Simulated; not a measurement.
**Single-point calculation of TaN**

System: TaN (Fm-3m, 2 atoms in the cell).
Method: DFT, LDA, plane waves, PAW, no spin polarisation.

The structure derives from an entry of the Crystallography Open Database. Some settings of this run were made unusual or wrong on purpose.

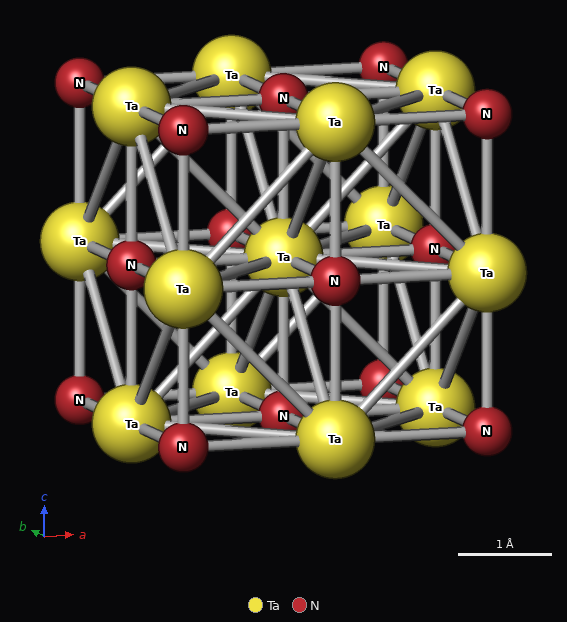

Fig. 1: The structure as given in the input (ball-and-stick view of the cell 4 times as large as that of the calculation, set on its symmetry axes, seen slightly off an axis). Near neighbours in the crystal (not all of them lie inside the picture): Ta has 6 N at 1.73 Å and 12 Ta at 2.45 Å; N has 6 Ta at 1.73 Å.

**Input**
```yaml
crystal:
  lattice:
    - [0.0, 1.73226831, 1.73226831]
    - [1.73226831, 0.0, 1.73226831]
    - [1.73226831, 1.73226831, 0.0]
  atoms:
    - { symbol: Ta, position: [0.5, 0.5, 0.5] }
    - { symbol: "N", position: [0.0, 0.0, 0.0] }
basis:
  ecutwfc: 420
kpoints:
  mp_grid: { grid: [16, 16, 16] }
hamiltonian:
  xc: lda
scf:
  occupations: { method: fermi_dirac, width: 0.15 }
  max_iter: 50
output:
  forces: true
  eigenvalues: true
  stress: true
```

Command:
```bash
dft run input.yaml --threads 1 --pin off --max-ram 3072MiB --backend cpu --events-out ev --progress --plain --runs-dir out
```

**What the program printed**
```
Engine: dft, x86_64-unknown-linux-gnu
Pseudopotentials: kind: paw
Pseudopotential: Ta, paw, valence charge 13, recommended cutoff 420 eV (normal), Ta.paw
Pseudopotential: N, paw, valence charge 5, recommended cutoff 420 eV (normal), N.paw
Functional definition: SPW92
  exchange = slater_x
  correlation = pw_c
Crystal: 2 atoms, lattice volume = 10.396 Å³
Basis set: ecut = 420 eV, 181 PW (Γ)
Bands: 13, of which v1, the nominal top of the filled ones, is band 9 counted from 1 (8 counted from 0)
Symmetry: 48 space group operations
Space group: Fm-3m (ITA 225), of the structure as read, at distance tolerance 2.2e-5 Å
k-points: 145 of 4096
Non-local potential: Ta, projectors of the file, l = 0: 3, l = 1: 2, l = 2: 2, l = 3: 1
Non-local potential: N, projectors of the file, l = 0: 2, l = 1: 2, l = 2: 1
PAW form: soft (Blöchl's): semilocal exchange-correlation on the pseudo side does not see the compensation charge
PAW frozen core: Ta, regenerated for the run's functional, and the local potential with it (the file was generated under x = pbe(κ = 0.804, μ = 0.2195149727645171), c = pbe(β = 0.06672455060314922))
PAW frozen core: N, regenerated for the run's functional, and the local potential with it (the file was generated under x = pbe(κ = 0.804, μ = 0.2195149727645171), c = pbe(β = 0.06672455060314922))
PAW one-centre angular grid: Ta, 590 points (default); XC on 64 Gauss nodes
PAW one-centre angular grid: N, 110 points (default); XC on 64 Gauss nodes
Initial density: superposition of atomic densities (neutral atoms: chi_scale 0, normalization atom), corrected by the library's trained network
Initial wavefunctions: pseudopotential atomic-orbital guess
Functional: x = slater, c = lda
SCF iter   1: F=—  HF=-10041.843349 eV  |F-HF|=—  |Δ(HF+E_count)|=         —  Δρ=2.55e-1  dr2=4.77e0  ethr=1.77e-3  ⟨swp⟩=5.1  Hψ=24174  notcnv=0  defer=129
automatic band count: the SCF goes on with 17 bands, as 13 were too few: the levels above may hold too much charge
preconditioner: auto → none  [metal: Δε(μ)=0.008 eV  Ē_g=36.889 eV  σ=0.150 eV  W_gap=0.01  n_scr=0 (ndim 8)  ℏωp=46.1 eV  f_vac=0.000  D(μ)=0.50/eV (n_scr^D=0)]
SCF iter   2: F=—  HF=-10039.702439 eV  |F-HF|=—  |Δ(HF+E_count)|=    2.14e0  Δρ=8.53e-2  dr2=4.49e-1  ethr=1.77e-3  ⟨swp⟩=3.0  Hψ=6651  notcnv=0  defer=260
SCF iter   3: F=—  HF=-10039.574393 eV  |F-HF|=—  |Δ(HF+E_count)|=   1.28e-1  Δρ=1.16e-2  dr2=2.76e-3  ethr=1.77e-3  ⟨swp⟩=2.8  Hψ=4732  notcnv=0  defer=260
SCF iter   4: F=—  HF=-10039.579487 eV  |F-HF|=—  |Δ(HF+E_count)|=   5.09e-3  Δρ=1.04e-3  dr2=6.38e-5  ethr=1.53e-5  ⟨swp⟩=2.2  Hψ=3955  notcnv=0  defer=255
SCF iter   5: F=—  HF=-10039.579466 eV  |F-HF|=—  |Δ(HF+E_count)|=   2.11e-5  Δρ=1.56e-4  dr2=1.37e-6  ethr=3.55e-7  ⟨swp⟩=2.2  Hψ=2970  notcnv=0  defer=255
SCF iter   6: F=-10039.579465 eV  HF=-10039.579465 eV  |F-HF|=1.55e-9  |Δ(HF+E_count)|=   4.82e-7  Δρ=1.01e-5  dr2=2.61e-9  ethr=5.56e-10  ⟨swp⟩=10.8  Hψ=13393  notcnv=0
SCF 1 converged in 6 iterations: F = -10039.579465 eV  dr2 = 2.61e-9
  greatest PAW one-centre occupation: 1.005 electrons in one spin orbital (limit 2), on the Ta atom at site 0 (counted from 0), in its partial waves of l = 1
SCF converged after 6 iterations
Free energy (F): -10039.579465 eV
Harris-Foulkes:  -10039.579465 eV  (|F-HF|=1.55e-9)
Internal energy: -10039.544976 eV  (E = F + TS)
E sigma→0 (E₀):  -10039.562221 eV
Entropy (-TS):   -0.034489 eV (-17.244 meV/atom)
Fermi energy:    43.466485 eV
--- Per-component energies (eV) ---
  E_band       = 313.441355
  E_kinetic    = 594.442526
  E_local      = -93.057605  (includes V_loc(G=0)·N_el)
  E_nonlocal   = 93.613445
  E_hartree    = 93.995735
  E_xc         = -300.190067
  E_vxc        = -310.141862  (∫ρ·V_xc dr)
  E_paw        = -8285.849734  (= ΣΔE_a)
  E_vpaw       = -159.406452  (= ΣTr[D̂ρ^β])
  E_aug_tail   = 0.000303  (compensation charges beyond the density's cutoff)
  E_ewald      = -2142.838527
  E_core_change = 0.338947  (= ΣΔE_core)
  E_smearing   = -0.034489  (= −TS)
  E_closure    = -0.000000  (closes the sum)
  Σ components = -10039.579465   (vs F -10039.579465, Δ=0.00e0)
--- Forces (eV/Å), atoms counted from 1 ---
  atom   1  Ta     0.00000000    -0.00000000    -0.00000000
  atom   2  N     -0.00000000     0.00000000     0.00000000
  max |Σ_I F_I| component: 2.13e-29 eV/Å
--- Stress (GPa, compression-positive) ---
     1091.802266       0.000000      -0.000000
        0.000000    1091.802266      -0.000000
       -0.000000      -0.000000    1091.802266
  P = ⅓ Tr σ = 1091.8023 GPa (10918.023 kbar)
--- Band table (eV; the first three rows and the last of 145) ---
  k-point 0: bands = ["-26.5312", "9.2126", "9.2126", "9.2126", "20.6459", "38.1923", "38.1923", "38.1923", "38.2702", "38.2702", "38.2702", "43.7440", "43.7440", "52.4834", "54.1858", "86.5938", "86.5938"]
  k-point 1: bands = ["-26.4877", "8.7640", "9.1911", "9.1911", "21.0899", "36.8176", "37.0617", "37.0617", "38.7708", "38.7708", "39.3919", "44.8576", "44.8576", "53.1302", "54.4309", "83.3307", "84.6318"]
  k-point 2: bands = ["-26.3625", "7.6312", "9.1316", "9.1316", "22.1954", "35.3127", "35.3227", "35.3227", "39.5525", "39.5525", "40.2895", "47.2460", "47.2460", "54.9595", "55.0882", "79.7852", "81.1743"]
  k-point 144: bands = ["-24.8227", "4.3735", "4.3735", "5.8515", "23.0656", "31.0012", "36.0606", "36.0606", "43.5104", "43.5104", "53.3888", "56.6242", "57.8320", "65.8191", "65.8191", "67.1159", "74.0346"]
```

**Outcome**

```csv
quantity,value
outcome,converged
space group (tolerance 0.01 Å),Fm-3m (225)
electrons treated,18
free energy,−10039.5795 eV
Fermi energy,43.466 eV
gap on the k-point mesh,none (metallic)
pressure,1091.80 GPa
largest force (length of the vector),under 0.001 eV/Å
hardware,"1 thread of Intel Xeon @ 2.50GHz (Skylake/Cascade Lake), 64 GiB of memory available, shared host"
wall time,2.8 s
peak memory,0.32 GiB
```

**Diagnosis**

This input holds a deliberate fault: a lattice far too small (`crystal.lattice`). The atoms are squeezed together and the pressure is enormous. The run converged all the same; its numbers are those of the faulty input and shouldn't be used. Results for this metal are sensitive to the k-point mesh.
